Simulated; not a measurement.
# Run report: H2, geometry relaxation

System: H2.
Method: RKS PBE0-D4/def2-TZVP.

Figures and captions count atoms from 1; the log counts them from 0 in places.

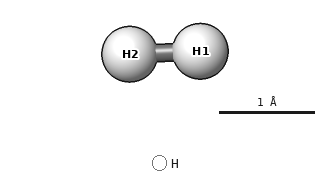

Fig. 1: The structure as given in the input (ball-and-stick view, seen at a tilt; atoms are numbered from 1 in the order of the input). Bond lengths as drawn: H–H 0.75 Å.

## The input
```yaml
crystal:
  periodic: [false, false, false]
  atoms:
    - {symbol: H, position_ang: [0.142597, -0.036769, 2.274482]}
    - {symbol: H, position_ang: [0.270893, 0.135051, 2.989257]}
basis:
  gaussian: {orbitals: def2-TZVP}
hamiltonian: {xc: pbe0, dispersion: d4}
relax: {f_tol: 0.005, max_steps: 200}
```

Run on 2 threads of Arm Neoverse V1, 23 GiB of memory available, shared host.

Launch command:
```bash
dft run in.yaml --threads 2 --pin off --events-out ev --progress --plain --max-ram 5222MiB
```

## What the program printed
```
Functional definition: PBE0
  name "PBE0"
  cite "Adamo & Barone, J. Chem. Phys. 110, 6158 (1999) doi:10.1063/1.478522"
  cite "Perdew, Burke & Ernzerhof, Phys. Rev. Lett. 77, 3865 (1996) doi:10.1103/PhysRevLett.77.3865"
  parent pbe
  parameter a = 0.25
  parameter kappa = 0.804
  parameter beta = 0.06672455060314922
  exchange = (1 - a)*pbe_x(kappa = kappa, mu = beta*pi^2/3) + a*exact_x
  correlation = pbe_c(beta = beta)
88 factors; their error is unknown
mean field evaluation 1: about -31.7043 eV, gradient 5.1e0 eV
mean field evaluation 2: about -31.7889 eV, gradient 7.4e-1 eV
mean field evaluation 4: about -31.7886 eV, gradient 6.0e-2 eV
mean field evaluation 8: about -31.7887 eV, gradient 1.7e-5 eV
mean field -31.78865241 eV, -1.1682114288 hartree, gradient 1.7e-5 eV, S^2 0.000000; 0 other end points of the search recorded, 0 dependent functions left out
the calculation of the forces begins
reference -31.78866827 eV, -1.1682120118 hartree; 1, 1 occupied and 11, 11 virtual orbitals, 88 factors
relax step   1: F+E_penalty+E_count = -31.79025899 eV  Δ(F+E_penalty+E_count) = +0.000e0 eV  max|allowed force component| = 4.522e-3 eV/Å  Δτ_max = 0.0000 Å  (15 SCF iters, accepted)
Total energy: -31.79027485 eV, -1.1682710526 hartree
Atom 0 at     0.142597    -0.036769     2.274482 Å, force     0.000812     0.001087     0.004522 eV/Å
Atom 1 at     0.270893     0.135051     2.989257 Å, force    -0.000812    -0.001087    -0.004522 eV/Å
Dipole moment:    -0.000000    -0.000000     0.000000 e Å
```

## Key numbers

- outcome: converged
- total energy: −31.7903 eV
- mean-field energy: −31.7887 eV
- dispersion energy: −0.0016 eV
- SCF solution under orbital rotations: stable
- largest force (length of the vector): 0.005 eV/Å
- dipole moment: 0.00 D
- peak memory: 0.32 GiB

## Notes

The input already met the tolerances, so nothing moved. 

The PBE0-D4/def2-TZVP relaxation behind this (2 atoms in its input) took 0.1 s of wall time on 2 threads of Arm Neoverse V1. The machine was shared with other jobs. The program was a development build.
